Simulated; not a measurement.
# MgAl2C2 (P-3m1): G0W0 under other settings

A base run on MgAl2C2 (P-3m1), then changed inputs.

Program: an electronic-structure code. Level of theory: G0W0 on r2SCAN, plane waves, PAW. Results are calculated unless marked as measured.

### 1. The starting structure

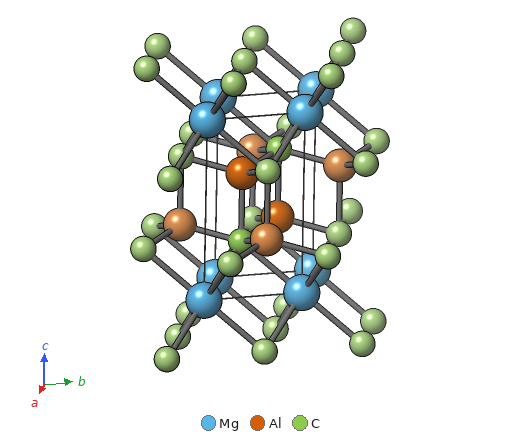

The cell as given, slightly off an axis (magnesium blue, aluminium orange, carbon green). Some periodic images of atoms are drawn too.

Geometry: measured cell, ions relaxed with r2SCAN. The runs that relaxed it are not among those shown. The default PAW set here is soft_2. Its files were made with PBE.

### 2. The base run: 6×6×4 mesh, 60 empty bands, screening to 60 eV

G0W0 replaces the xc potential by the self-energy, built once from these orbitals. Only a window of levels is corrected, while the sums run over the empty bands that the input names.

Contents of input.yaml:

```yaml
crystal:
  lattice:
    - [3.377, 0.0, 0.0]
    - [-1.6885, 2.9245677886, 0.0]
    - [0.0, 0.0, 5.817]
  atoms:
    - { symbol: Mg, position: [0.0, 0.0, 0.0] }
    - { symbol: Al, position: [0.3333333333, 0.6666666667, 0.3506950892] }
    - { symbol: Al, position: [0.6666666667, 0.3333333333, 0.6493049108] }
    - { symbol: C, position: [0.3333333333, 0.6666666667, 0.7289915423] }
    - { symbol: C, position: [0.6666666667, 0.3333333333, 0.2710084577] }
kpoints:
  mp_grid: { grid: [6, 6, 4] }
hamiltonian:
  xc: r2scan
scf:
  occupations: { method: fixed }
gw:
  n_empty_bands: 60
  ecut_chi: 60
  qp_bands: [v2, c2]
  qp_kpoints: band_edges
  screening: { model: contour_deformation }
```

Command:

```
$ dft run input.yaml --threads 2 --pin off --max-ram 92160MiB --backend cuda --events-out ev --progress --plain --runs-dir out --devices 1 --max-vram 13GiB  # rebuilt from the run's record
```

Numbers of over 12 decimals in the logs are rounded to 6 here.

The log of the run:

```text
GPUs: using 1 of 1 available (devices: 1).
Engine: dft, x86_64-unknown-linux-gnu
Pseudopotentials: kind: paw
Pseudopotential: Mg, paw, valence charge 10, recommended cutoff 500 eV (meta_gga), Mg.paw
Pseudopotential: Al, paw, valence charge 3, recommended cutoff 500 eV (meta_gga), Al.paw
Pseudopotential: C, paw, valence charge 4, recommended cutoff 500 eV (meta_gga), C.paw
Functional definition: r2SCAN
  parameter k0 = 0.174
  parameter k1 = 0.065
  parameter a1 = 4.9479
  exchange = r2scan_x(k0 = k0, k1 = k1, a1 = a1)
  correlation = r2scan_c
device memory: the entry about to start is reckoned to put 0.8 GiB on a device that reports 53.6 GiB free (of which the cap on the GPU budget leaves the run 13.0 GiB)
GPU FFT provider: cuFFT
GPU libraries: cuBLAS 13.8.2, cuFFT 12.4.0, cuSOLVER 12.3.4
Crystal: 5 atoms, lattice volume = 57.450 Å³
Basis set: ecut = 500 eV, 1485 PW (Γ), exchange–correlation on 100×100×180 points (64 copies of the dense FFT grid, shifted against one another)
Bands: 17, of which v1, the nominal top of the filled ones, is band 12 counted from 1 (11 counted from 0)
Symmetry: 12 space group operations
Space group: P-3m1 (ITA 164), of the structure as read, at distance tolerance 3.9e-5 Å
k-points: 24 of 144
Non-local potential: Mg, projectors of the file, l = 0: 3, l = 1: 2, l = 2: 1
Non-local potential: Al, projectors of the file, l = 0: 2, l = 1: 2, l = 2: 1
Non-local potential: C, projectors of the file, l = 0: 2, l = 1: 2, l = 2: 1
PAW form: soft (Blöchl's): semilocal exchange-correlation on the pseudo side does not see the compensation charge
PAW frozen core: Mg, regenerated for the run's functional (the file was generated under x = pbe(κ = 0.804, μ = 0.219515), c = pbe(β = 0.066725))
PAW frozen core: Al, regenerated for the run's functional (the file was generated under x = pbe(κ = 0.804, μ = 0.219515), c = pbe(β = 0.066725))
PAW frozen core: C, regenerated for the run's functional (the file was generated under x = pbe(κ = 0.804, μ = 0.219515), c = pbe(β = 0.066725))
PAW one-centre angular grid: Mg, 302 points (default); XC on 224 Gauss nodes
PAW one-centre angular grid: Al, 302 points (default); XC on 160 Gauss nodes
PAW one-centre angular grid: C, 302 points (default); XC on 239 of its mesh's 2573 points in the sphere
Initial density: superposition of atomic densities (neutral atoms: chi_scale 0, normalization atom), corrected by the library's trained network
Initial wavefunctions: pseudopotential atomic-orbital guess
GPU buffer pool allocated for 28125 grid points (all kernels)
GPU transforms: local potential and band sums: pruned to the plane-wave sphere, on 25×25×45
Functional: x = r2scan, c = r2scan; τ floored in thin density (d = 2e-4 eV/Å³)
[...]
E_nonlocal   = 166.553232
  E_hartree    = 677.401025
  E_xc         = -199.436247
  E_vxc        = -237.562256  (∫ρ·V_xc dr)
  E_paw        = -1444.037497  (= ΣΔE_a)
  E_vpaw       = -63.166493  (= ΣTr[D̂ρ^β])
  E_aug_tail   = 0.000005  (compensation charges beyond the density's cutoff)
  E_vtau       = 12.045254  (kinetic-family band-sum trace: ∫τ·v_τ [+ j·A + Jᵃ·Aᵃ] dr)
  E_ewald      = -1183.281656
  E_core_change = -0.195972  (= ΣΔE_core)
  E_smearing   = -0.000000  (= −TS)
  E_closure    = 0.000000  (closes the sum)
  Σ components = -3511.504791   (vs F -3511.504791, Δ=0.00e0)
--- Band table (eV; the first three rows and the last of 24) ---
  k-point 0: bands = [... 8 lower, 7.3715, 8.2517, 8.2948, 8.2948, 12.2765, 13.6494, 15.7776, 15.7776, ... 1 higher]
  k-point 1: bands = [... 8 lower, 7.4460, 7.4460, 8.2013, 8.2013, 13.0147, 14.0716, 15.6954, 15.6954, ... 1 higher]
  k-point 2: bands = [... 8 lower, 7.5450, 7.5450, 8.0832, 8.0832, 13.4749, 14.5031, 15.6749, 15.6749, ... 1 higher]
  k-point 23: bands = [... 8 lower, 3.1673, 4.3386, 7.3340, 7.3340, 12.4478, 12.4478, 13.2925, 15.4634, ... 1 higher]
--- G₀W₀: contour deformation, 6 samples at zero and on the imaginary axis and 2 off it, 144 q-points, 60 empty bands' worth ---
  eigenvalues of the whole cell's RPA ε∞ on this k-mesh (on a slab, of 1 + 4πα/V) = 6.6163, 6.6163, 7.2205; static W/v taken at q = 0 is 0.147661
  gw.qp_kpoints: band_edges: 14 of 24 stored k-points solved, in 1 pass; an edge of the gap read off the rows below is read off those points alone
    valence top: of the k-points left out ik 4 came nearest to being solved in a further pass, in band 12 (counted from 1, as in the quasiparticle table): it holds the edge there only if its correction is more favourable than any solved in that band by at least 0.492 eV; those differ by 0.302 eV
    conduction bottom: of the k-points left out ik 9 came nearest to being solved in a further pass, in band 13 (counted from 1, as in the quasiparticle table): it holds the edge there only if its correction is more favourable than any solved in that band by at least 0.982 eV; those differ by 0.347 eV
    ik  band        ε_KS         Σx   Σc(E_QP)       V_xc       Z   E_QP_lin       E_QP  E_QP is
     0    11      8.2948   -17.4353     2.5052   -15.0235  0.7832     8.3882     8.3883  root
     0    12      8.2948   -17.4353     2.5052   -15.0235  0.7832     8.3882     8.3883  root
     0    13     12.2765    -9.1659    -3.8420   -13.5789  0.7958    12.8506    12.8475  root
     0    14     13.6494    -8.1820    -4.1363   -12.8646  0.7937    14.1988    14.1957  root
     1    11      8.2013   -17.4061     2.5338   -14.9526  0.7826     8.2815     8.2816  root
     1    12      8.2013   -17.4061     2.5338   -14.9526  0.7826     8.2815     8.2816  root
     1    13     13.0147    -8.7177    -4.0366   -13.3110  0.7940    13.5747    13.5714  root
     1    14     14.0716    -8.5644    -4.2576   -13.4483  0.7872    14.7027    14.6979  root
[...]
23    11      7.3340   -16.6143     2.4126   -14.1857  0.7792     7.3180     7.3180  root
    23    12      7.3340   -16.6143     2.4126   -14.1857  0.7792     7.3180     7.3180  root
    23    13     12.4478    -6.7506    -3.8484   -10.9702  0.8047    12.8204    12.8190  root
    23    14     12.4478    -6.7506    -3.8484   -10.9702  0.8047    12.8204    12.8190  root
[key lines of the parts left out:]
SCF converged after 7 iterations
Free energy (F): -3511.504791 eV
Fermi energy:    8.469828 eV
```

It took 12 s on 1 × NVIDIA H100 80GB HBM3 (shared by 6 runs) with 2 threads of AMD EPYC 7R13 (Zen 3), shared host; peak memory 1.1 GiB; 11 s of CPU time.

The column dr2 measures how far the density is from self-consistency, as an energy; F and HF (Harris–Foulkes) agree once it is small.

Numbers from this step:

```
bands summed                                 : 72
RPA ε∞ on this mesh (eigenvalues)            : 6.616, 6.616, 7.220
plane waves in the screening matrix          : 67
q-points in the mesh                         : 144
G0W0 gap on the mesh                         : 2.469 eV
k of the valence top                         : 0, 0.1667, 0
k of the conduction bottom                   : 0, -0.5, 0.25
starting gap on the mesh                     : 2.251 eV
Z at the valence top                         : 0.7862
Z at the conduction bottom                   : 0.8119
least direct G0W0 gap on the computed points : 3.786 eV
```

The gap on the mesh goes from 2.25 eV to 2.47 eV, a correction of +0.22 eV. Between the two edge states, bare exchange in place of the xc potential would open the gap by 5.77 eV, and correlation takes back 5.56 eV.

### 3. Variant: no symmetry

input.yaml: that of step 2 with these lines changed.

```diff
@@ -11,4 +11,5 @@
     - { symbol: C, position: [0.6666666667, 0.3333333333, 0.2710084577] }
+  symmetry: { detect: false }
 kpoints:
-  mp_grid: { grid: [6, 6, 4] }
+  mp_grid: { grid: [6, 6, 2] }
 hamiltonian:
```

The log of the run:

```text
GPUs: using 1 of 1 available (devices: 1).
[...]
GPU FFT provider: cuFFT
GPU libraries: cuBLAS 13.8.2, cuFFT 12.4.0, cuSOLVER 12.3.4
Crystal: 5 atoms, lattice volume = 57.450 Å³
Basis set: ecut = 500 eV, 1485 PW (Γ), exchange–correlation on 100×100×180 points (64 copies of the dense FFT grid, shifted against one another)
Bands: 17, of which v1, the nominal top of the filled ones, is band 12 counted from 1 (11 counted from 0)
Symmetry: 1 space group operations
k-points: 40 of 72 (time reversal used)
[...]
GPU buffer pool allocated for 28125 grid points (all kernels)
[...]
SCF iter   1: F=—  HF=-3511.374539 eV  |F-HF|=—  |Δ(HF+E_count)|=         —  Δρ=6.82e-3  dr2=1.71e-2  dr2_τ=2.75e-1  ethr=1.77e-3  ⟨swp⟩=4.0  Hψ=3161  notcnv=0  defer=116
[...]
SCF iter   7: F=-3511.510941 eV  HF=-3511.510941 eV  |F-HF|=8.85e-9  |Δ(HF+E_count)|=   4.13e-7  Δρ=9.01e-6  dr2=6.02e-8  dr2_τ=3.22e-9  ethr=4.17e-10  ⟨swp⟩=7.9  Hψ=3053  notcnv=0
SCF 1 converged in 7 iterations: F = -3511.510941 eV  dr2 = 6.02e-8
[...]
NSCF: frozen V_eff on 40 k-points, pencils in batches of 32, up to order 68
[...]
NSCF: frozen V_eff on 40 k-points
G₀W₀ screening: q 1/40
[... further progress lines ...]
SCF converged after 7 iterations
Free energy (F): -3511.510941 eV
[...]
Internal energy: -3511.510941 eV  (E = F + TS)
E sigma→0 (E₀):  -3511.510941 eV
Fermi energy:    8.467718 eV
[...]
--- Band table (eV; the first three rows and the last of 40) ---
  k-point 0: bands = [... 8 lower, 7.3694, 8.2499, 8.2924, 8.2924, 12.2745, 13.6476, 15.7770, 15.7770, ... 1 higher]
  k-point 1: bands = [... 8 lower, 7.5429, 7.5429, 8.0809, 8.0809, 13.4735, 14.5017, 15.6743, 15.6743, ... 1 higher]
  k-point 2: bands = [... 8 lower, 6.8188, 6.8558, 8.0970, 8.4677, 13.1056, 13.5169, 14.9580, 16.2319, ... 1 higher]
  k-point 39: bands = [... 8 lower, 6.0512, 6.5025, 6.9086, 7.0587, 10.7437, 12.5763, 13.1543, 13.8114, ... 1 higher]
[...]
0    11      8.2924   -17.4267     2.4972   -15.0233  0.7834     8.3862     8.3863  root
     0    12      8.2924   -17.4267     2.4972   -15.0233  0.7834     8.3862     8.3863  root
     0    13     12.2745    -9.0690    -3.9309   -13.5799  0.7945    12.8577    12.8545  root
     0    14     13.6476    -8.1988    -4.1230   -12.8647  0.7935    14.1932    14.1905  root
     1    11      8.0809   -17.3393     2.5602   -14.8418  0.7822     8.1436     8.1437  root
     1    12      8.0809   -17.3393     2.5602   -14.8418  0.7822     8.1436     8.1437  root
     1    13     13.4735    -8.1584    -4.1923   -12.8675  0.7930    13.9934    13.9903  root
     1    14     14.5017    -8.1832    -4.3266   -13.0772  0.7934    15.0729    15.0691  root
[...]
39    11      6.9086   -16.1418     2.4733   -13.5556  0.7772     6.7956     6.7958  root
    39    12      7.0587   -17.3999     2.7838   -14.5571  0.7762     6.9997     6.9998  root
    39    13     10.7437    -6.9523    -3.4946   -10.7753  0.8091    11.0728    11.0720  root
    39    14     12.5763    -6.2385    -3.8760   -10.4527  0.8055    12.9157    12.9146  root
```

Elapsed: 11 s, on 1 × NVIDIA H100 80GB HBM3 (shared by 6 runs) with 2 threads; peak memory 1.2 GiB; 15 s of CPU time.

The G0W0 gap on the mesh is 2.538 eV.

Against the base:

```
           setting   base  variant
              mesh  6×6×4    6×6×2
symmetry detection      -    false
```

```
                                    quantity  variant   base
                    starting gap on the mesh    2.276  2.251
                        G0W0 gap on the mesh    2.538  2.469
least direct G0W0 gap on the computed points    3.817  3.786
                        Z at the valence top    0.785  0.786
                  Z at the conduction bottom    0.809  0.812
```

### 4. Outcome

```yaml
base: 2.47 eV, 12 s
no_symmetry: 2.54 eV, 11 s
```

What this shows: No symmetry: the gap moves by +0.07 eV. The variant differs from the base in mesh and symmetry detection together, so the change can't be laid to one of them. Symmetry itself changes the cost, not the physics. All runs here use a coarse mesh and modest cutoffs; they test settings and are not final values.

[Paths, hosts, dates, memory and timing lines, banners, echoed tables and standing remarks are left out of the program output.]

[Logs are printed without paths, hosts, clocks, repeated set-up lines and the standing remarks that a program may print on its own settings, such as how far it seeks lower states.]

[Runs of the session that timed out or met a known fault of the program may be left out.]

[Cells called generated may have been cut or substituted from an entry of the Crystallography Open Database or the Materials Project.]

[Hosts, paths, dates, database ids (printed as entryN), source tags and the programs' standing remarks are cut or masked in the printed files.]
